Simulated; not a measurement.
Geometry relaxation, with input and output: LaP₅ (part 1 of 2)

System: LaP₅ (P2₁/m, 12 atoms in the cell).
Method: DFT r2SCAN, scalar-relativistic, plane waves, PAW, no spin polarisation.

The structure derives from an entry of the Crystallography Open Database. It belongs to a series of runs on one base structure; here: volume × 1.020. Figures and captions count atoms from 1; the log counts them from 0 in places.

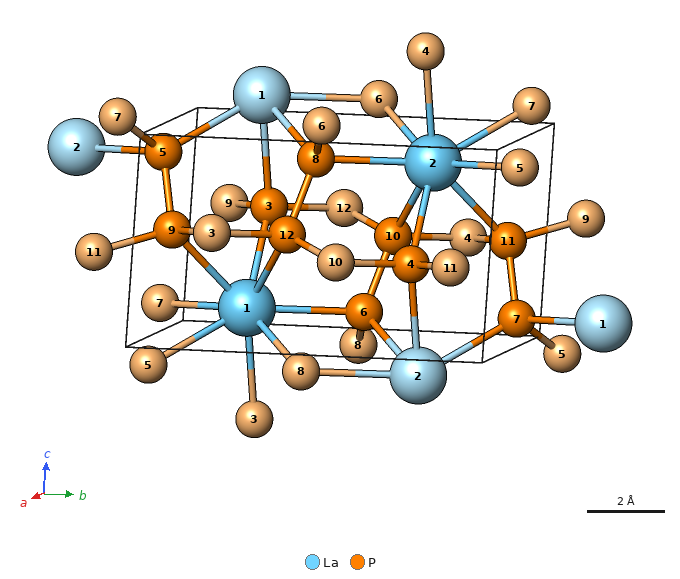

The starting structure (ball-and-stick view of the cell of the calculation, seen slightly off an axis; neighbours outside the cell are drawn fainter; atoms are numbered from 1 in the order of the input).

Key numbers

```tsv
quantity	value
outcome	converged
space group (tolerance 0.01 Å)	P2₁/m (11)
electrons treated	72
free energy	−20129.3091 eV
Fermi energy	8.015 eV
gap on the k-point mesh	0.13 eV
pressure	−0.73 GPa
final volume	270.68 Å³
largest force (length of the vector) at the end	0.007 eV/Å
final cell	a = 5.133 Å, b = 9.714 Å, c = 5.566 Å, α = 90.00°, β = 102.78°, γ = 90.00°
hardware	4 threads of Arm Neoverse V2, 24 GiB of memory available, shared host
wall time	3.3 min (CPU time 13 min)
peak memory	1.7 GiB
```

The input
```yaml
crystal:
  lattice:
    - [5.0922014454, 0.0, 0.0978633204]
    - [0.0, 9.7613034995, 0.0]
    - [-1.429046206, 0.0, 5.4180779794]
  atoms:
    - { symbol: La, position: [0.4750548173, 0.25, 0.1374768826] }
    - { symbol: La, position: [0.5249451827, 0.75, 0.8625231174] }
    - { symbol: P, position: [0.2004865544, 0.25, 0.5801807561] }
    - { symbol: P, position: [0.7995134456, 0.75, 0.4198192439] }
    - { symbol: P, position: [0.7983395296, 0.0359287765, 0.8949616918] }
    - { symbol: P, position: [0.2016604704, 0.5359287765, 0.1050383082] }
    - { symbol: P, position: [0.2016604704, 0.9640712235, 0.1050383082] }
    - { symbol: P, position: [0.7983395296, 0.4640712235, 0.8949616918] }
    - { symbol: P, position: [0.8837745671, 0.0890750279, 0.5442592106] }
    - { symbol: P, position: [0.1162254329, 0.5890750279, 0.4557407894] }
    - { symbol: P, position: [0.1162254329, 0.9109249721, 0.4557407894] }
    - { symbol: P, position: [0.8837745671, 0.4109249721, 0.5442592106] }
basis:
  ecutwfc: 500
  ecutrho_ratio: 4
kpoints:
  mp_grid: { grid: [6, 4, 6] }
hamiltonian:
  xc: r2scan
scf:
  occupations: { method: gaussian, width: 0.05 }
output:
  forces: true
  stress: true
  eigenvalues: true
relax:
  f_tol: 0.01
  max_steps: 40
  cell: { stress_tol: 0.1, fix: [volume] }
```

Launched with:
```bash
dft run input.yaml --threads 4 --pin off --max-ram 8192MiB --backend cpu --events-out ev --progress --plain --runs-dir out
```

What the program printed
```
Engine: dft, aarch64-unknown-linux-gnu
Pseudopotentials: kind: paw
Pseudopotential: La, paw, valence charge 11, recommended cutoff 500 eV (meta_gga), La.paw
Pseudopotential: P, paw, valence charge 5, recommended cutoff 500 eV (meta_gga), P.paw
Functional definition: r2SCAN
  parameter k0 = 0.174
  parameter k1 = 0.065
  parameter a1 = 4.9479
  exchange = r2scan_x(k0 = k0, k1 = k1, a1 = a1)
  correlation = r2scan_c
Crystal: 12 atoms, lattice volume = 270.679 Å³
Basis set: ecut = 500 eV, 6851 PW (Γ), exchange–correlation on 160×288×180 points (64 copies of the dense FFT grid, shifted against one another)
Bands: 48, of which v1, the nominal top of the filled ones, is band 36 counted from 1 (35 counted from 0)
Symmetry: 4 space group operations
Space group: P21/m (ITA 11), of the structure as read, at distance tolerance 6.5e-5 Å
k-points: 60 of 144
Non-local potential: La, projectors of the file, l = 0: 3, l = 1: 2, l = 2: 2, l = 3: 3
Non-local potential: P, projectors of the file, l = 0: 2, l = 1: 2, l = 2: 2
PAW form: soft (Blöchl's): semilocal exchange-correlation on the pseudo side does not see the compensation charge
PAW frozen core: La, regenerated for the run's functional (the file was generated under x = pbe(κ = 0.804, μ = 0.2195149727645171), c = pbe(β = 0.06672455060314922))
PAW frozen core: P, regenerated for the run's functional (the file was generated under x = pbe(κ = 0.804, μ = 0.2195149727645171), c = pbe(β = 0.06672455060314922))
PAW one-centre angular grid: La, 974 points (default); XC on 160 Gauss nodes
PAW one-centre angular grid: P, 302 points (default); XC on 160 Gauss nodes
Initial density: superposition of atomic densities (neutral atoms: chi_scale 0, normalization atom), corrected by the library's trained network
Initial wavefunctions: pseudopotential atomic-orbital guess
Functional: x = r2scan, c = r2scan; τ floored in thin density (d = 2e-4 eV/Å³)
SCF iter   1: F=—  HF=-20129.133611 eV  |F-HF|=—  |Δ(HF+E_count)|=         —  Δρ=6.90e-3  dr2=1.46e-1  dr2_τ=8.16e-2  ethr=1.77e-3  ⟨swp⟩=11.6  Hψ=19147  notcnv=0  defer=8
preconditioner: auto → Resta (q_TF=auto, 2.188 Å⁻¹)  ε∞=4.4  [insulator: Δε(μ)=0.144 eV  Ē_g=10.154 eV  σ=0.050 eV  W_gap=0.96  n_scr=42 (ndim 8)  ℏωp=18.6 eV  f_vac=0.000  D(μ)=0.04/eV (n_scr^D=0)  ε∞_Penn≈4.4]
SCF iter   2: F=—  HF=-20129.289784 eV  |F-HF|=—  |Δ(HF+E_count)|=   1.56e-1  Δρ=3.58e-3  dr2=2.93e-2  dr2_τ=1.44e-3  ethr=2.02e-4  ⟨swp⟩=4.9  Hψ=6424  notcnv=0  defer=431
SCF iter   3: F=—  HF=-20129.292868 eV  |F-HF|=—  |Δ(HF+E_count)|=   3.08e-3  Δρ=9.27e-4  dr2=1.89e-3  dr2_τ=8.16e-5  ethr=4.07e-5  ⟨swp⟩=4.6  Hψ=5371  notcnv=0  defer=431
SCF iter   4: F=—  HF=-20129.293507 eV  |F-HF|=—  |Δ(HF+E_count)|=   6.38e-4  Δρ=2.61e-4  dr2=2.26e-4  dr2_τ=2.00e-5  ethr=2.62e-6  ⟨swp⟩=3.8  Hψ=6308  notcnv=0  defer=431
SCF iter   5: F=—  HF=-20129.293561 eV  |F-HF|=—  |Δ(HF+E_count)|=   5.48e-5  Δρ=5.19e-5  dr2=9.24e-6  dr2_τ=3.17e-7  ethr=3.13e-7  ⟨swp⟩=2.0  Hψ=4517  notcnv=0  defer=431
SCF iter   6: F=—  HF=-20129.293557 eV  |F-HF|=—  |Δ(HF+E_count)|=   4.94e-6  Δρ=9.82e-6  dr2=2.62e-7  dr2_τ=1.06e-8  ethr=1.28e-8  ⟨swp⟩=2.2  Hψ=5222  notcnv=0  defer=431
SCF iter   7: F=-20129.293557 eV  HF=-20129.293557 eV  |F-HF|=1.15e-9  |Δ(HF+E_count)|=   1.64e-7  Δρ=1.92e-6  dr2=1.54e-8  dr2_τ=7.27e-10  ethr=1.39e-10  ⟨swp⟩=21.9  Hψ=22303  notcnv=0
SCF 1 converged in 7 iterations: F = -20129.293557 eV  dr2 = 1.54e-8
  greatest PAW one-centre occupation: 0.966 electrons in one spin orbital (limit 2), on the La atom at site 1 (counted from 0), in its partial waves of l = 0
relax step   1: F+E_penalty+E_count = -20129.29355672 eV  Δ(F+E_penalty+E_count) = +0.000e0 eV  max|allowed force component| = 1.493e-1 eV/Å  Δτ_max = 0.0000 Å  P = -1.584 GPa  Ω = 270.679 Å³  fix = [volume]  reactions: volume -1.584 GPa  (7 SCF iters, dr2 threshold 1.00e-7 eV, accepted)
Basis set: ecut = 500 eV, 6865 PW (Γ), exchange–correlation on 160×288×180 points (64 copies of the dense FFT grid, shifted against one another)
Initial density: handed on by an earlier stage of this run
Initial wavefunctions: those handed on with the density
iter 1 solved again at ethr=3.40e-6 eV; its pass at ethr=3.10e-3 eV (dr2=2.45e-3 eV) is discarded
SCF iter   1: F=—  HF=-20129.296989 eV  |F-HF|=—  |Δ(HF+E_count)|=         —  Δρ=1.02e-3  dr2=2.42e-3  dr2_τ=2.65e-3  ethr=3.40e-6  ⟨swp⟩=3.5  Hψ=19445  notcnv=0
preconditioner: auto → Resta (q_TF=auto, 2.188 Å⁻¹)  ε∞=4.5  [insulator: Δε(μ)=0.117 eV  Ē_g=9.994 eV  σ=0.050 eV  W_gap=0.90  n_scr=42 (ndim 8)  ℏωp=18.6 eV  f_vac=0.000  D(μ)=0.08/eV (n_scr^D=0)  ε∞_Penn≈4.5]
SCF iter   2: F=—  HF=-20129.303718 eV  |F-HF|=—  |Δ(HF+E_count)|=   6.73e-3  Δρ=5.85e-4  dr2=6.81e-4  dr2_τ=1.45e-5  ethr=3.36e-6  ⟨swp⟩=2.0  Hψ=5097  notcnv=0
SCF iter   3: F=—  HF=-20129.303828 eV  |F-HF|=—  |Δ(HF+E_count)|=   1.10e-4  Δρ=8.74e-5  dr2=1.96e-5  dr2_τ=1.19e-6  ethr=9.46e-7  ⟨swp⟩=2.7  Hψ=4648  notcnv=0
SCF iter   4: F=—  HF=-20129.303851 eV  |F-HF|=—  |Δ(HF+E_count)|=   2.36e-5  Δρ=2.22e-5  dr2=1.47e-6  dr2_τ=4.74e-8  ethr=2.72e-8  ⟨swp⟩=2.0  Hψ=5041  notcnv=0
SCF iter   5: F=-20129.303853 eV  HF=-20129.303853 eV  |F-HF|=1.63e-8  |Δ(HF+E_count)|=   1.20e-6  Δρ=5.74e-6  dr2=1.07e-7  dr2_τ=4.23e-9  ethr=1.67e-9  ⟨swp⟩=13.8  Hψ=17472  notcnv=0
SCF 2 converged in 5 iterations: F = -20129.303853 eV  dr2 = 1.07e-7
relax step   2: F+E_penalty+E_count = -20129.30385268 eV  Δ(F+E_penalty+E_count) = -1.030e-2 eV  max|allowed force component| = 7.418e-2 eV/Å  Δτ_max = 0.0151 Å  P = -1.182 GPa  Ω = 270.679 Å³  energy of the carried Pulay correction = +1.120e-17 eV  fix = [volume]  reactions: volume -1.182 GPa  (5 SCF iters, dr2 threshold 1.20e-6 eV, accepted)
Basis set: ecut = 500 eV, 6869 PW (Γ), exchange–correlation on 160×288×180 points (64 copies of the dense FFT grid, shifted against one another)
iter 1 solved again at ethr=2.26e-5 eV; its pass at ethr=3.10e-3 eV (dr2=1.63e-2 eV) is discarded
SCF iter   1: F=—  HF=-20129.264227 eV  |F-HF|=—  |Δ(HF+E_count)|=         —  Δρ=2.65e-3  dr2=1.64e-2  dr2_τ=1.82e-2  ethr=2.26e-5  ⟨swp⟩=2.3  Hψ=19612  notcnv=0
preconditioner: auto → Resta (q_TF=auto, 2.188 Å⁻¹)  ε∞=4.5  [insulator: Δε(μ)=0.137 eV  Ē_g=10.003 eV  σ=0.050 eV  W_gap=0.95  n_scr=42 (ndim 8)  ℏωp=18.6 eV  f_vac=0.000  D(μ)=0.05/eV (n_scr^D=0)  ε∞_Penn≈4.5]
SCF iter   2: F=—  HF=-20129.306376 eV  |F-HF|=—  |Δ(HF+E_count)|=   4.21e-2  Δρ=1.48e-3  dr2=4.28e-3  dr2_τ=1.07e-4  ethr=2.26e-5  ⟨swp⟩=2.1  Hψ=5715  notcnv=0
SCF iter   3: F=—  HF=-20129.306633 eV  |F-HF|=—  |Δ(HF+E_count)|=   2.57e-4  Δρ=2.16e-4  dr2=1.29e-4  dr2_τ=7.19e-6  ethr=5.95e-6  ⟨swp⟩=2.7  Hψ=5023  notcnv=0
SCF iter   4: F=—  HF=-20129.306732 eV  |F-HF|=—  |Δ(HF+E_count)|=   9.86e-5  Δρ=5.42e-5  dr2=9.66e-6  dr2_τ=3.69e-7  ethr=1.80e-7  ⟨swp⟩=2.1  Hψ=4994  notcnv=0
SCF iter   5: F=—  HF=-20129.306739 eV  |F-HF|=—  |Δ(HF+E_count)|=   7.26e-6  Δρ=1.50e-5  dr2=8.19e-7  dr2_τ=3.93e-8  ethr=1.34e-8  ⟨swp⟩=2.0  Hψ=4979  notcnv=0
SCF iter   6: F=-20129.306739 eV  HF=-20129.306739 eV  |F-HF|=9.56e-9  |Δ(HF+E_count)|=   2.16e-7  Δρ=3.51e-6  dr2=5.56e-8  dr2_τ=3.12e-9  ethr=4.78e-10  ⟨swp⟩=14.2  Hψ=17958  notcnv=0
SCF 3 converged in 6 iterations: F = -20129.306739 eV  dr2 = 5.56e-8
relax step   3: F+E_penalty+E_count = -20129.30673899 eV  Δ(F+E_penalty+E_count) = -2.886e-3 eV  max|allowed force component| = 7.785e-2 eV/Å  Δτ_max = 0.0415 Å  P = -0.658 GPa  Ω = 270.679 Å³  energy of the carried Pulay correction = +1.120e-17 eV  fix = [volume]  reactions: volume -0.658 GPa  (6 SCF iters, dr2 threshold 3.44e-7 eV, accepted)
Basis set: ecut = 500 eV, 6867 PW (Γ), exchange–correlation on 160×288×180 points (64 copies of the dense FFT grid, shifted against one another)
iter 1 solved again at ethr=2.72e-6 eV; its pass at ethr=3.10e-3 eV (dr2=1.96e-3 eV) is discarded
SCF iter   1: F=—  HF=-20129.305761 eV  |F-HF|=—  |Δ(HF+E_count)|=         —  Δρ=8.37e-4  dr2=1.76e-3  dr2_τ=1.13e-3  ethr=2.72e-6  ⟨swp⟩=3.9  Hψ=19277  notcnv=0
preconditioner: auto → Resta (q_TF=auto, 2.188 Å⁻¹)  ε∞=4.5  [insulator: Δε(μ)=0.151 eV  Ē_g=9.997 eV  σ=0.050 eV  W_gap=0.97  n_scr=42 (ndim 8)  ℏωp=18.6 eV  f_vac=0.000  D(μ)=0.03/eV (n_scr^D=0)  ε∞_Penn≈4.5]
SCF iter   2: F=—  HF=-20129.307604 eV  |F-HF|=—  |Δ(HF+E_count)|=   1.84e-3  Δρ=4.83e-4  dr2=4.98e-4  dr2_τ=1.11e-5  ethr=2.45e-6  ⟨swp⟩=2.0  Hψ=4803  notcnv=0
SCF iter   3: F=—  HF=-20129.307610 eV  |F-HF|=—  |Δ(HF+E_count)|=   6.62e-6  Δρ=6.15e-5  dr2=9.03e-6  dr2_τ=6.30e-7  ethr=6.92e-7  ⟨swp⟩=2.0  Hψ=4143  notcnv=0
SCF iter   4: F=—  HF=-20129.307605 eV  |F-HF|=—  |Δ(HF+E_count)|=   4.81e-6  Δρ=1.97e-5  dr2=1.02e-6  dr2_τ=2.46e-8  ethr=1.25e-8  ⟨swp⟩=2.6  Hψ=6142  notcnv=0
SCF iter   5: F=-20129.307606 eV  HF=-20129.307606 eV  |F-HF|=1.04e-8  |Δ(HF+E_count)|=   7.36e-7  Δρ=3.66e-6  dr2=4.45e-8  dr2_τ=3.53e-9  ethr=5.26e-10  ⟨swp⟩=13.0  Hψ=16942  notcnv=0
SCF 4 converged in 5 iterations: F = -20129.307606 eV  dr2 = 4.45e-8
relax step   4: F+E_penalty+E_count = -20129.30760607 eV  Δ(F+E_penalty+E_count) = -8.671e-4 eV  max|allowed force component| = 4.988e-2 eV/Å  Δτ_max = 0.0118 Å  P = -0.603 GPa  Ω = 270.679 Å³  energy of the carried Pulay correction = -1.680e-17 eV  fix = [volume]  reactions: volume -0.603 GPa  (5 SCF iters, dr2 threshold 3.79e-7 eV, accepted)
iter 1 solved again at ethr=1.77e-6 eV; its pass at ethr=3.10e-3 eV (dr2=1.28e-3 eV) is discarded
SCF iter   1: F=—  HF=-20129.303631 eV  |F-HF|=—  |Δ(HF+E_count)|=         —  Δρ=6.84e-4  dr2=1.13e-3  dr2_τ=1.82e-3  ethr=1.77e-6  ⟨swp⟩=3.5  Hψ=18806  notcnv=0
preconditioner: auto → Resta (q_TF=auto, 2.188 Å⁻¹)  ε∞=4.5  [insulator: Δε(μ)=0.125 eV  Ē_g=9.994 eV  σ=0.050 eV  W_gap=0.92  n_scr=42 (ndim 8)  ℏωp=18.6 eV  f_vac=0.000  D(μ)=0.07/eV (n_scr^D=0)  ε∞_Penn≈4.5]
SCF iter   2: F=—  HF=-20129.309147 eV  |F-HF|=—  |Δ(HF+E_count)|=   5.52e-3  Δρ=3.59e-4  dr2=2.69e-4  dr2_τ=8.34e-6  ethr=1.56e-6  ⟨swp⟩=2.0  Hψ=5114  notcnv=0
SCF iter   3: F=—  HF=-20129.309129 eV  |F-HF|=—  |Δ(HF+E_count)|=   1.83e-5  Δρ=5.46e-5  dr2=7.39e-6  dr2_τ=5.99e-7  ethr=3.73e-7  ⟨swp⟩=2.0  Hψ=5013  notcnv=0
SCF iter   4: F=—  HF=-20129.309131 eV  |F-HF|=—  |Δ(HF+E_count)|=   2.09e-6  Δρ=1.62e-5  dr2=7.90e-7  dr2_τ=4.66e-8  ethr=1.03e-8  ⟨swp⟩=2.3  Hψ=5171  notcnv=0
SCF iter   5: F=-20129.309132 eV  HF=-20129.309132 eV  |F-HF|=1.10e-8  |Δ(HF+E_count)|=   5.10e-7  Δρ=5.42e-6  dr2=1.24e-7  dr2_τ=6.58e-9  ethr=2.16e-10  ⟨swp⟩=13.0  Hψ=17705  notcnv=0
SCF 5 converged in 5 iterations: F = -20129.309132 eV  dr2 = 1.24e-7
relax step   5: F+E_penalty+E_count = -20129.30913153 eV  Δ(F+E_penalty+E_count) = -1.525e-3 eV  max|allowed force component| = 6.165e-3 eV/Å  Δτ_max = 0.0149 Å  P = -0.729 GPa  Ω = 270.679 Å³  energy of the carried Pulay correction = +1.120e-17 eV  fix = [volume]  reactions: volume -0.729 GPa  (5 SCF iters, dr2 threshold 1.56e-7 eV, accepted)
Initial wavefunctions: pseudopotential atomic-orbital guess (no wavefunctions were taken with the density)
iter 1 solved again at ethr=7.43e-7 eV; its pass at ethr=3.10e-3 eV (dr2=5.35e-4 eV) is discarded
SCF iter   1: F=—  HF=-20129.309143 eV  |F-HF|=—  |Δ(HF+E_count)|=         —  Δρ=1.33e-5  dr2=1.66e-7  dr2_τ=1.50e-7  ethr=7.43e-7  ⟨swp⟩=4.8  Hψ=27870  notcnv=0
eigensolver tolerance schedule: the retry pair's looser diagonalisation over-reported the residual by 3230.30 of it (diagonalisation noise at 3.43 of the residual, at the tolerance the schedule requests for it); recorded, not acted on — ethr = c·dr2/N_el stays at c = 1.0e-1
preconditioner: auto → Resta (q_TF=auto, 2.188 Å⁻¹)  ε∞=4.5  [insulator: Δε(μ)=0.129 eV  Ē_g=9.995 eV  σ=0.050 eV  W_gap=0.93  n_scr=42 (ndim 8)  ℏωp=18.6 eV  f_vac=0.000  D(μ)=0.06/eV (n_scr^D=0)  ε∞_Penn≈4.5]
SCF iter   2: F=—  HF=-20129.309133 eV  |F-HF|=—  |Δ(HF+E_count)|=   9.99e-6  Δρ=7.18e-6  dr2=4.19e-8  dr2_τ=1.98e-8  ethr=2.30e-10  ⟨swp⟩=4.0  Hψ=6717  notcnv=0
SCF iter   3: F=—  HF=-20129.309133 eV  |F-HF|=—  |Δ(HF+E_count)|=   1.33e-7  Δρ=1.16e-6  dr2=3.19e-9  dr2_τ=3.99e-10  ethr=5.83e-11  ⟨swp⟩=2.0  Hψ=5081  notcnv=0
SCF iter   4: F=-20129.309133 eV  HF=-20129.309133 eV  |F-HF|=1.38e-10  |Δ(HF+E_count)|=   3.43e-9  Δρ=3.01e-7  dr2=3.17e-10  dr2_τ=1.52e-11  ethr=1.00e-12  ⟨swp⟩=13.7  Hψ=16921  notcnv=0
SCF 6 converged in 4 iterations: F = -20129.309133 eV  dr2 = 3.17e-10
relax step   6: F+E_penalty+E_count = -20129.30913318 eV  Δ(F+E_penalty+E_count) = -1.647e-6 eV  max|allowed force component| = 6.137e-3 eV/Å  Δτ_max = 0.0000 Å  P = -0.729 GPa  Ω = 270.679 Å³  fix = [volume]  reactions: volume -0.729 GPa  stress off target by 9.33e-3 GPa on what of the cell is left free  SCF on the basis re-selected at this cell (its energy is not comparable with the rows above)  (4 SCF iters)
```

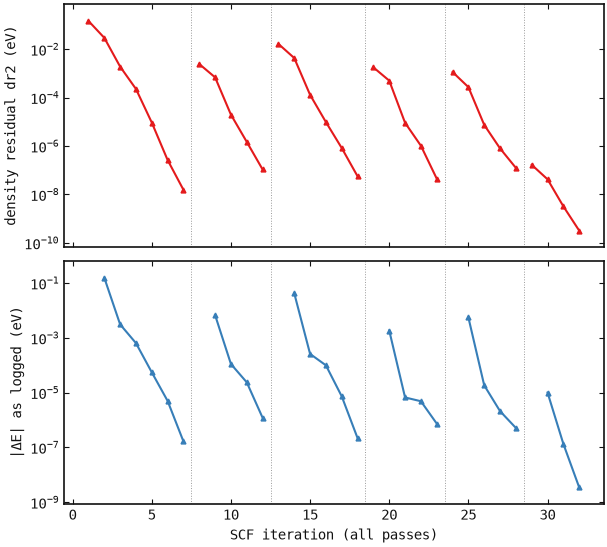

Convergence of the self-consistent field: density residual dr2 and size of the energy change against the SCF iteration. The dotted lines part the SCF passes of the relaxation: geometry steps, rejected trials and re-solves on a re-selected basis. The 6 passes take 4 to 7 iterations each, 32 in all.

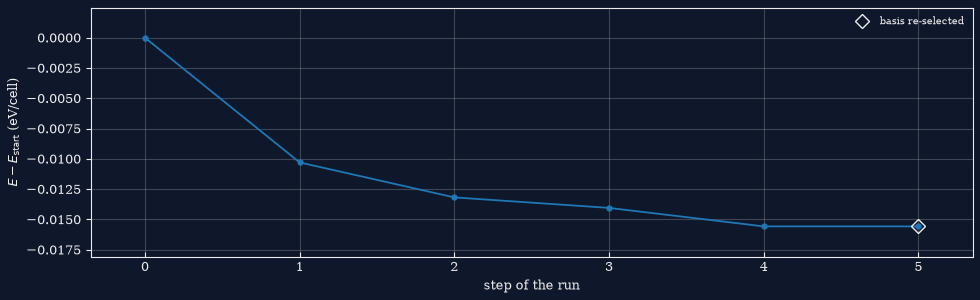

Progress of the relaxation, step by step (the first geometry is step 0 here and step 1 in the log).
